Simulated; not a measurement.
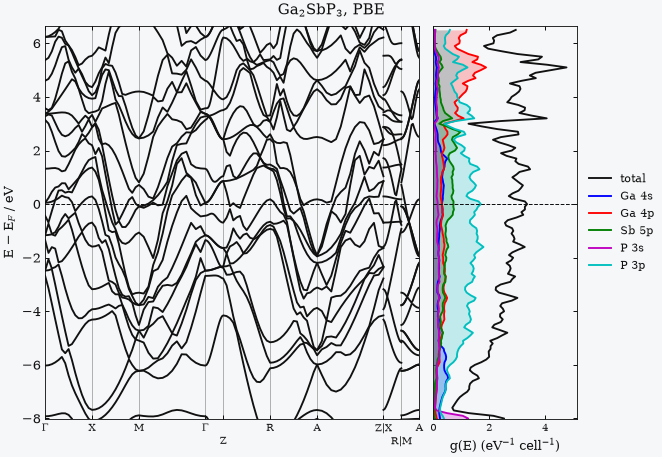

Band structure and density of states. Energies are counted from the Fermi level. The partial curves are projected on Löwdin-orthogonalised atomic shells.

This input was run:

```
crystal:
  lattice:
    - [3.4667822613, 0.0, 0.0]
    - [0.0, 3.4667822613, 0.0]
    - [0.0, 0.0, 9.0674227308]
  atoms:
    - { symbol: Ga, position: [0.5, 0.5, 0.8384098086] }
    - { symbol: Ga, position: [0.5, 0.5, 0.1615901914] }
    - { symbol: Sb, position: [0.5, 0.5, 0.5] }
    - { symbol: P, position: [0.0, 0.0, 0.0] }
    - { symbol: P, position: [0.0, 0.0, 0.7226300539] }
    - { symbol: P, position: [0.0, 0.0, 0.2773699461] }
basis:
  ecutwfc: 420
kpoints:
  mp_grid: { grid: [12, 12, 4] }
  band_path:
    path:
      - [[0.0, 0.0, 0.0], [0.0, 0.5, 0.0], [0.5, 0.5, 0.0], [0.0, 0.0, 0.0], [0.0, 0.0, 0.5], [0.0, 0.5, 0.5], [0.5, 0.5, 0.5], [0.0, 0.0, 0.5]]
      - [[0.0, 0.5, 0.0], [0.0, 0.5, 0.5]]
      - [[0.5, 0.5, 0.0], [0.5, 0.5, 0.5]]
    npoints: 14
hamiltonian:
  xc: pbe
scf:
  occupations: { method: gaussian, width: 0.1 }
  n_extra_bands: 15
output:
  forces: true
  stress: true
  eigenvalues: true
  populations: true
  dos: { projected: true, de: 0.02, nscf_kmesh: { grid: [15, 15, 5] } }
  bader: true
  write_density: true
  write_potential: true
  elf: true
  volumetric_format: npy
```

Launched with:
```bash
dft run input.yaml --threads 1 --pin off --max-ram 2560MiB --backend cpu --events-out ev --progress --plain --runs-dir out
```

### Is there a gap at the Fermi level?

A metal: 7 bands cross the Fermi level along this path.

### What is the density of states at the Fermi level?

The density of states at the Fermi level is about 3.2 per eV and cell (mean within 0.25 eV), or 0.54 per atom.

The structure is an invented one, so it need not be a known or stable phase.

The PBE single point behind this (6 atoms in its input) took 93 s (wall time) on one thread of Intel Xeon Platinum 8375C (Ice Lake), with a peak memory of 0.71 GiB. The host was shared, and the program was a development build.
